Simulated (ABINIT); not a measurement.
## AgCl (Pm-3m): a self-consistent loop beyond G0W0, cycle by cycle

Aim: iterate the self-energy on AgCl (Pm-3m) and follow the gap from cycle to cycle.

Calculated with ABINIT 10.8.3; LDA and many-body steps on it, plane waves.

## (1) The starting structure

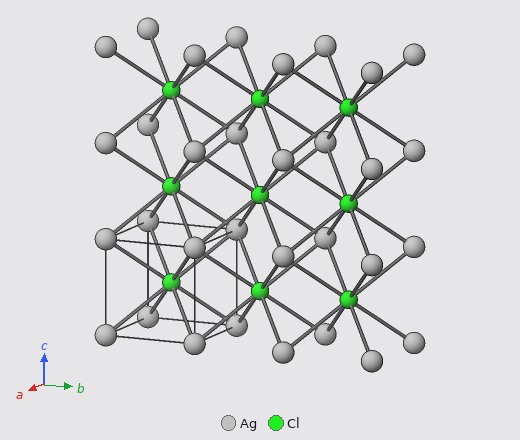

The cell as given, from a free direction (silver light grey, chlorine green). 1×3×3 cells are drawn. Some periodic images of atoms are drawn too.

The cell and positions are those that the Materials Project relaxed with its own functionals (PBE, PBE+U or r2SCAN), kept fixed. This is not the form that AgCl usually takes at ambient conditions.

## (2) Empty states on the mesh, 4×4×4 mesh, 68 bands

This step: ABINIT 10.8.3; DFT, LDA, plane waves, norm-conserving pseudopotentials.

The sums over transitions need many empty states on a uniform mesh; this step solves for them.

File run.abi:

```
acell 3*1.0 Angstrom
rprim 
  3.433973000000 0.000000000000 0.000000000000
  0.000000000000 3.433973000000 0.000000000000
  0.000000000000 0.000000000000 3.433973000000
ntypat 2
znucl 47 17
natom 2
typat 1 2
xred 
  0.000000000000 0.000000000000 0.000000000000
  0.500000000000 0.500000000000 0.500000000000
pp_dirpath "pseudos"
pseudos "Ag.upf, Cl.upf"
ecut 39
ngkpt 4 4 4
nshiftk 1
shiftk 0 0 0
kptopt 1
chksymbreak 0
iscf -2
irdden 1
istwfk *1
nband 68
nbdbuf 6
tolwfr 1e-09
nstep 60
prtvol 0
indata_prefix "in"
outdata_prefix "out"
tmpdata_prefix "tmp"
```

Started as:

```bash
$ OMP_NUM_THREADS=1 mpirun -n 4 abinit run.abi > log
```

Numbers of over 12 decimals in the logs are rounded to 6 here.

The program printed:

```text
.Version 10.8.3 of ABINIT. v10.8.2 released Aug 2026.

 Symmetries : space group Pm -3 m (#221); Bravais cP (primitive cubic)
[... echo of the input left out ...]
== DATASET  1 ==================================================================
-   mpi_nproc: 4, omp_nthreads: 1 (-1 if OMP is not activated)

--- !DatasetInfo
iteration_state: {dtset: 1, }
dimensions: {natom: 2, nkpt: 10, mband: 68, nsppol: 1, nspinor: 1, nspden: 1, mpw: 3197, }
cutoff_energies: {ecut:  39.0, pawecutdg:  -1.0, }
[...]
1.93620    1.93620    1.93620    2.15474    2.15474    2.15474    2.16475    2.16475
   2.20408    2.24392    2.24392    2.24392    2.27928    2.27928    2.35891    2.35891
   2.35891    2.39949    2.52033    2.52096
 prteigrs : prtvol=0 or 1, do not print more k-points.

== END DATASET(S) ==============================================================
================================================================================

 -outvars: echo values of variables after computation  --------
            nband          68
             nkpt          10
          spgroup         221
 [... the other variables as echoed above ...]

 Calculation completed.
```

Wall time 15 s (4 MPI ranks of Arm Neoverse V1, shared host); peak memory 0.28 GiB.

This step gave:

- gap: 0.2732 eV
- k of the valence top: 0.5, 0, 0
- k of the conduction bottom: 0, 0, 0
- least direct gap: 1.787 eV
- k points computed: 10
- lowest point of the top converged band, above the valence top: 57.5083 eV

On this mesh the gap is 0.273 eV.

The density comes from a self-consistent run that is not shown.

## (3) Screening, 4×4×4 mesh, 62 bands, screening to 130.6 eV

The RPA dielectric matrix is built and inverted for each q.

This step: RPA screening on LDA, plane waves, norm-conserving pseudopotentials.

Changes to run.abi since step 2:

```diff
@@ -20,10 +20,11 @@
 chksymbreak 0
-iscf -2
-irdden 1
 istwfk *1
-nband 68
-nbdbuf 6
-tolwfr 1e-09
-nstep 60
-prtvol 0
+occopt 1
+irdwfk 1
+optdriver 3
+nband 62
+ecuteps 4.8
+inclvkb 2
+awtr 1
+symchi 1
 indata_prefix "in"
```

The program printed:

```text
.Version 10.8.3 of ABINIT. v10.8.2 released Aug 2026.

 Symmetries : space group Pm -3 m (#221); Bravais cP (primitive cubic)
[... echo of the input left out ...]
== DATASET  1 ==================================================================
-   mpi_nproc: 4, omp_nthreads: 1 (-1 if OMP is not activated)

--- !DatasetInfo
iteration_state: {dtset: 1, }
dimensions: {natom: 2, nkpt: 10, mband: 62, nsppol: 1, nspinor: 1, nspden: 1, mpw: 3197, }
cutoff_energies: {ecut:  39.0, pawecutdg:  -1.0, }
electrons: {nelect:   2.60000000E+01, charge:   0.00000000E+00, occopt:   1.00000000E+00, tsmear:   1.00000000E-02, }

 SCREENING: Calculation of the susceptibility and dielectric matrices

 Based on a program developped by R.W. Godby, V. Olevano, G. Onida, and L. Reining.
 Incorporated in ABINIT by V. Olevano, G.-M. Rignanese, and M. Torrent.
.Using double precision arithmetic ; gwpc =  8

[... cell and pseudopotentials left out ...]
--------------------------------------------------------------------------------

 ==== K-mesh for the wavefunctions ====
 Number of points in the irreducible wedge :    10
[... list of points left out ...]
 Together with 48 symmetry operations and time-reversal symmetry
 yields    64 points in the full Brillouin Zone.

 ==== Q-mesh for the screening function ====
 Number of points in the irreducible wedge :    10
[... list of points left out ...]
 Together with 48 symmetry operations and time-reversal symmetry
 yields    64 points in the full Brillouin Zone.

 setmesh: FFT mesh size selected  =    25x   25x   25
          total number of points  =        15625

 vcoul_init : cutoff-mode = AUXILIARY_FUNCTION
 q-points for optical limit:   1
     1)      0.000010    0.000020    0.000030

- screening: taking advantage of time-reversal symmetry
- Maximum band index for partially occupied states nbvw = 13
- Remaining bands to be divided among processors   nbcw = 49
- Number of bands treated by each node ~12

 Number of electrons calculated from density =   26.0000; Expected =   26.0000
 average of density, n =  0.095145
 r_s =    1.3589
 omega_plasma =   29.7542 [eV]

 calculating chi0 at frequencies [eV] :
  1    0.000000E+00    0.000000E+00
  2    0.000000E+00    2.975423E+01

--------------------------------------------------------------------------------
  q-point number  1        q = ( 0.000000, 0.000000, 0.000000) [r.l.u.]
--------------------------------------------------------------------------------
[... chi0 elements left out ...]
 For q-point:  0.000010 0.000020 0.000030
  dielectric constant =   8.3505
  dielectric constant without local fields =   8.8009

  Average fulfillment of the sum rule on Im[epsilon] for q-point    1 :     48.56  [%]
[... wings left out ...]
  q-point number  2        q = ( 0.250000, 0.000000, 0.000000) [r.l.u.]
--------------------------------------------------------------------------------
[... chi0 elements left out ...]
  Average fulfillment of the sum rule on Im[epsilon] for q-point    2 :     65.50  [%]

 [... 8 further q-points ...]
```

Run time: 14 s. Hardware: 4 MPI ranks; peak memory 0.61 GiB; 58 s of CPU time.

Numbers from this step:

- ε∞ with local fields, on this mesh, along the program's q direction: 8.351
- the same without local fields: 8.801
- plasma frequency: 29.75 eV
- plane waves in the screening matrix: 147

Local fields lower ε∞ by 5 %. On a Γ-centred mesh this coarse the value itself is usually too large, while a short band sum pulls it down.

## (4) G0W0

The self-energy is evaluated for the states that the input lists, and the levels follow from it, in one-shot runs by the linearised quasiparticle equation.

This step: G0W0 on LDA, plane waves, norm-conserving pseudopotentials.

Changes to run.abi since step 3:

```diff
@@ -23,8 +23,17 @@
 irdwfk 1
-optdriver 3
+optdriver 4
 nband 62
+gwcalctyp 0
+ecutsigx 39
+symsigma 1
+nkptgw 2
+kptgw 
+  0.5000000000 0.0000000000 0.0000000000
+  0.0000000000 0.0000000000 0.0000000000
+bdgw 
+  12 15
+  11 16
 ecuteps 4.8
-inclvkb 2
-awtr 1
-symchi 1
+irdscr 1
+ppmodel 1
 indata_prefix "in"
```

The program printed:

```text
.Version 10.8.3 of ABINIT. v10.8.2 released Aug 2026.

 Symmetries : space group Pm -3 m (#221); Bravais cP (primitive cubic)
[... echo of the input left out ...]
== DATASET  1 ==================================================================
-   mpi_nproc: 4, omp_nthreads: 1 (-1 if OMP is not activated)

--- !DatasetInfo
iteration_state: {dtset: 1, }
dimensions: {natom: 2, nkpt: 10, mband: 62, nsppol: 1, nspinor: 1, nspden: 1, mpw: 3197, }
cutoff_energies: {ecut:  39.0, pawecutdg:  -1.0, }
electrons: {nelect:   2.60000000E+01, charge:   0.00000000E+00, occopt:   1.00000000E+00, tsmear:   1.00000000E-02, }

 SIGMA: Calculation of the GW corrections

 Based on a program developped by R.W. Godby, V. Olevano, G. Onida, and L. Reining.
 Incorporated in ABINIT by V. Olevano, G.-M. Rignanese, and M. Torrent.
.Using double precision arithmetic ; gwpc =  8

[... cell and pseudopotentials left out ...]
--------------------------------------------------------------------------------

 ==== K-mesh for the wavefunctions ====
 Number of points in the irreducible wedge :    10
[... list of points left out ...]
 Together with 48 symmetry operations and time-reversal symmetry
 yields    64 points in the full Brillouin Zone.

 ==== Q-mesh for screening function ====
 Number of points in the irreducible wedge :    10
[... list of points left out ...]
 Together with 48 symmetry operations and time-reversal symmetry
 yields    64 points in the full Brillouin Zone.

 vcoul_init : cutoff-mode = AUXILIARY_FUNCTION
 q-points for optical limit:   1
     1)      0.000010    0.000020    0.000030
 setmesh: FFT mesh size selected  =    40x   40x   40
          total number of points  =        64000

 Number of electrons calculated from density =   26.0000; Expected =   26.0000
 average of density, n =  0.095145
 r_s =    1.3589
 omega_plasma =   29.7542 [eV]

 === KS Band Gaps ===
  >>>> For spin  1
   Minimum direct gap =   1.7872 [eV], located at k-point      :   0.0000  0.0000  0.0000
   Fundamental gap    =   0.2732 [eV], Top of valence bands at :   0.5000  0.0000  0.0000
                                       Bottom of conduction at :   0.0000  0.0000  0.0000
 SIGMA fundamental parameters:
 PLASMON POLE MODEL  1
 number of plane-waves for SigmaX                 3191
 number of plane-waves for SigmaC and W            147
 number of plane-waves for wavefunctions          3191
 number of bands                                    62
 number of independent spin polarizations            1
 number of spinorial components                      1
 number of k-points in IBZ                          10
 number of q-points in IBZ                          10
 number of symmetry operations                      48
 number of k-points in BZ                           64
 number of q-points in BZ                           64
 number of frequencies for dSigma/dE                 9
 frequency step for dSigma/dE [eV]                0.25
 number of omega for Sigma on real axis              0
 max omega for Sigma on real axis  [eV]           0.00
 zcut for avoiding poles [eV]                     0.10

 EPSILON^-1 parameters (SCR file):
 dimension of the eps^-1 matrix on file            147
 dimension of the eps^-1 matrix used               147
 number of plane-waves for wavefunctions          3191
 number of bands                                    62
 number of q-points in IBZ                          10
 number of frequencies                               2
 number of real frequencies                          1
 number of imag frequencies                          1

 matrix elements of self-energy operator (all in [eV])

 Perturbative Calculation

--- !SelfEnergy_ee
iteration_state: {dtset: 1, }
kpoint     : [   0.500,    0.000,    0.000, ]
spin       : 1
KS_gap     :    4.617
QP_gap     :    5.977
Delta_QP_KS:    1.361
data: !SigmaeeData |
     Band     E0 <VxcDFT>   SigX SigC(E0)      Z dSigC/dE  Sig(E)    E-E0       E
       12   4.514 -18.976 -23.695   3.870   0.787  -0.271 -19.644  -0.668   3.847
       13   4.514 -18.976 -23.695   3.870   0.787  -0.271 -19.644  -0.668   3.847
       14   9.131 -10.713  -5.763  -4.107   0.822  -0.216 -10.020   0.693   9.824
       15   9.796 -14.024  -8.174  -4.624   0.796  -0.256 -13.047   0.976  10.772

--- !SelfEnergy_ee
iteration_state: {dtset: 1, }
kpoint     : [   0.000,    0.000,    0.000, ]
spin       : 1
KS_gap     :    1.787
QP_gap     :    3.289
Delta_QP_KS:    1.502
data: !SigmaeeData |
     Band     E0 <VxcDFT>   SigX SigC(E0)      Z dSigC/dE  Sig(E)    E-E0       E
       11   3.000 -14.227 -18.416   3.246   0.783  -0.277 -14.966  -0.739   2.261
       12   3.000 -14.227 -18.416   3.246   0.783  -0.277 -14.966  -0.739   2.261
       13   3.000 -14.227 -18.416   3.246   0.783  -0.277 -14.966  -0.739   2.261
       14   4.787 -11.879  -7.280  -3.667   0.819  -0.221 -11.116   0.763   5.551
       15  13.687 -12.371  -7.117  -4.195   0.817  -0.224 -11.506   0.865  14.552
       16  13.687 -12.371  -7.117  -4.195   0.817  -0.224 -11.506   0.865  14.552

== END DATASET(S) ==============================================================
================================================================================

 -outvars: echo values of variables after computation  --------
           etotal      0.0000000000E+00
            nband          62
             nkpt          10
          spgroup         221
 [... the other variables as echoed above ...]

 Calculation completed.
```

Run time: 5.4 s. Hardware: 4 MPI ranks; peak memory 0.64 GiB; 21 s of CPU time.

This step gave:

```
G0W0 gap on the points computed              : 1.704 eV
starting gap on the mesh                     : 0.2732 eV
k of the valence top                         : 0.5, 0, 0
k of the conduction bottom                   : 0, 0, 0
Z at the valence top                         : 0.787
Z at the conduction bottom                   : 0.819
least direct G0W0 gap on the computed points : 3.29 eV
```

The gap on the mesh goes from 0.27 eV to 1.70 eV, a correction of +1.43 eV.

## (5) evGW0, cycle 1

This step: evGW0 on LDA, plane waves, norm-conserving pseudopotentials.

Changes to run.abi since step 4:

```diff
@@ -25,12 +25,28 @@
 nband 62
-gwcalctyp 0
+gwcalctyp 10
 ecutsigx 39
 symsigma 1
-nkptgw 2
+nkptgw 10
 kptgw 
+  0.0000000000 0.0000000000 0.0000000000
+  0.2500000000 0.0000000000 0.0000000000
   0.5000000000 0.0000000000 0.0000000000
-  0.0000000000 0.0000000000 0.0000000000
+  0.2500000000 0.2500000000 0.0000000000
+  0.5000000000 0.2500000000 0.0000000000
+  0.5000000000 0.5000000000 0.0000000000
+  0.2500000000 0.2500000000 0.2500000000
+  0.5000000000 0.2500000000 0.2500000000
+  0.5000000000 0.5000000000 0.2500000000
+  0.5000000000 0.5000000000 0.5000000000
 bdgw 
-  12 15
-  11 16
+  6 32
+  6 32
+  6 32
+  6 32
+  6 32
+  6 32
+  6 32
+  6 32
+  6 32
+  6 32
 ecuteps 4.8
```

The program printed:

```text
.Version 10.8.3 of ABINIT. v10.8.2 released Aug 2026.

 Symmetries : space group Pm -3 m (#221); Bravais cP (primitive cubic)
[... echo of the input left out ...]
== DATASET  1 ==================================================================
-   mpi_nproc: 4, omp_nthreads: 1 (-1 if OMP is not activated)

--- !DatasetInfo
iteration_state: {dtset: 1, }
dimensions: {natom: 2, nkpt: 10, mband: 62, nsppol: 1, nspinor: 1, nspden: 1, mpw: 3197, }
cutoff_energies: {ecut:  39.0, pawecutdg:  -1.0, }
electrons: {nelect:   2.60000000E+01, charge:   0.00000000E+00, occopt:   1.00000000E+00, tsmear:   1.00000000E-02, }

 SIGMA: Calculation of the GW corrections

 Based on a program developped by R.W. Godby, V. Olevano, G. Onida, and L. Reining.
 Incorporated in ABINIT by V. Olevano, G.-M. Rignanese, and M. Torrent.
.Using double precision arithmetic ; gwpc =  8

[... cell and pseudopotentials left out ...]
--------------------------------------------------------------------------------

 ==== K-mesh for the wavefunctions ====
 Number of points in the irreducible wedge :    10
[... list of points left out ...]
 Together with 48 symmetry operations and time-reversal symmetry
 yields    64 points in the full Brillouin Zone.

 ==== Q-mesh for screening function ====
 Number of points in the irreducible wedge :    10
[... list of points left out ...]
 Together with 48 symmetry operations and time-reversal symmetry
 yields    64 points in the full Brillouin Zone.

 vcoul_init : cutoff-mode = AUXILIARY_FUNCTION
 q-points for optical limit:   1
     1)      0.000010    0.000020    0.000030
 setmesh: FFT mesh size selected  =    40x   40x   40
          total number of points  =        64000

 Number of electrons calculated from density =   26.0000; Expected =   26.0000
[...]
spin       : 1
KS_gap     :    3.413
QP_gap     :    5.022
Delta_QP_KS:    1.609
data: !SigmaeeData |
     Band     E_DFT   <VxcDFT>   E(N-1)  <Hhartree>   SigX  SigC[E(N-1)]    Z     dSigC/dE  Sig[E(N)]  DeltaE  E(N)_pert E(N)_diago
[...]
--- !SelfEnergy_ee
iteration_state: {dtset: 1, }
kpoint     : [   0.500,    0.500,    0.500, ]
spin       : 1
KS_gap     :    4.695
QP_gap     :    6.072
Delta_QP_KS:    1.376
data: !SigmaeeData |
     Band     E_DFT   <VxcDFT>   E(N-1)  <Hhartree>   SigX  SigC[E(N-1)]    Z     dSigC/dE  Sig[E(N)]  DeltaE  E(N)_pert E(N)_diago
[...]
31    34.326   -11.775    34.326    46.101    -3.809    -7.267     0.638    -0.567   -11.329     0.446    34.772    35.025
       32    34.326   -11.775    34.326    46.101    -3.809    -7.267     0.638    -0.567   -11.329     0.446    34.772    35.025

 New Fermi energy :        1.724542E-01 Ha ,    4.692718E+00 eV

 === QP Band Gaps ===
  >>>> For spin  1
   Minimum direct gap =   3.6630 [eV], located at k-point      :   0.0000  0.0000  0.0000
   Fundamental gap    =   2.0536 [eV], Top of valence bands at :   0.5000  0.0000  0.0000
                                       Bottom of conduction at :   0.0000  0.0000  0.0000

 writing QP data on file : out_QPS

 Convergence of QP corrections
 >>>>> For spin  1 <<<<<
.  kptgw no:  1; Maximum DeltaE = (   0.865   0.000) for band index: 15
.  kptgw no:  2; Maximum DeltaE = (   0.883  -0.001) for band index: 15
.  kptgw no:  3; Maximum DeltaE = (   0.939  -0.003) for band index: 27
[...]
.  kptgw no:  9; Maximum DeltaE = (   0.752   0.000) for band index: 16
.  kptgw no: 10; Maximum DeltaE = (  -0.664   0.000) for band index: 12

== END DATASET(S) ==============================================================
================================================================================

 -outvars: echo values of variables after computation  --------
           etotal      0.0000000000E+00
            nband          62
             nkpt          10
          spgroup         221
 [... the other variables as echoed above ...]

 Calculation completed.
```

Wall time 2.3 min (4 MPI ranks); peak memory 1.8 GiB; 9 min of CPU time.

Numbers from this step:

| Property | Result |
| --- | --- |
| quasiparticle gap on the mesh | 2.053 eV |
| gap of the density functional on the mesh | 0.2732 eV |
| k of the valence top | 0.5, 0, 0 |
| k of the conduction bottom | 0, 0, 0 |
| Z at the valence top | 0.787 |
| Z at the conduction bottom | 0.819 |
| least direct quasiparticle gap on the computed points | 3.662 eV |

Against G0W0 in ABINIT (4×4×4 mesh, 62 bands, screening to 130.6 eV, Godby-Needs plasmon pole), the gap moves by +0.349 eV. This first cycle still uses the starting levels; it takes the full correction, at all points of the mesh, and its linearised value is 1.704 eV.

## (6) evGW0, cycle 2

The corrected levels of the last cycle go back in.

Changes to run.abi since step 5:

```diff
@@ -54,2 +54,3 @@
 ppmodel 1
+irdqps 1
 indata_prefix "in"
```

The program printed:

```text
.Version 10.8.3 of ABINIT. v10.8.2 released Aug 2026.

 Symmetries : space group Pm -3 m (#221); Bravais cP (primitive cubic)
[... echo of the input left out ...]
== DATASET  1 ==================================================================
-   mpi_nproc: 4, omp_nthreads: 1 (-1 if OMP is not activated)

--- !DatasetInfo
iteration_state: {dtset: 1, }
dimensions: {natom: 2, nkpt: 10, mband: 62, nsppol: 1, nspinor: 1, nspden: 1, mpw: 3197, }
cutoff_energies: {ecut:  39.0, pawecutdg:  -1.0, }
[...]
.  kptgw no:  3; Maximum DeltaE = (   0.041  -0.001) for band index: 24
[...]
.  kptgw no:  9; Maximum DeltaE = (   0.101  -0.007) for band index: 27
.  kptgw no: 10; Maximum DeltaE = (   0.190   0.043) for band index: 27

== END DATASET(S) ==============================================================
================================================================================

 -outvars: echo values of variables after computation  --------
           etotal      0.0000000000E+00
            nband          62
             nkpt          10
          spgroup         221
 [... the other variables as echoed above ...]

 Calculation completed.
```

Run time: 2.3 min. Hardware: 4 MPI ranks; peak memory 1.8 GiB; 9 min of CPU time.

This step gave:

```
quasiparticle gap on the mesh                         : 1.907 eV
gap of the density functional on the mesh             : 0.2732 eV
k of the valence top                                  : 0.5, 0, 0
k of the conduction bottom                            : 0, 0, 0
least direct quasiparticle gap on the computed points : 3.479 eV
```

Against the cycle before, the gap moves by −0.146 eV.

(Part 1 of 3 ends here.)

[Paths, hosts, dates, memory and timing lines, banners, echoed tables and standing remarks are left out of the program output.]

[Logs are printed without paths, hosts, clocks, repeated set-up lines and the standing remarks that a program may print on its own settings, such as how far it seeks lower states.]

[Runs of the session that timed out or met a known fault of the program may be left out.]

[Hosts, paths, dates, database ids (printed as entryN), source tags and the programs' standing remarks are cut or masked in the printed files.]

[G0W0 gaps are taken among the corrected bands and points alone; a level outside them can change the order at an edge.]

[Where the unnamed code stands beside ABINIT at settings called matched, ABINIT's density can come from a denser mesh and the files from another edition; pairs whose starting gaps differed by over 0.03 eV were left out, so agreement reads better than it is.]
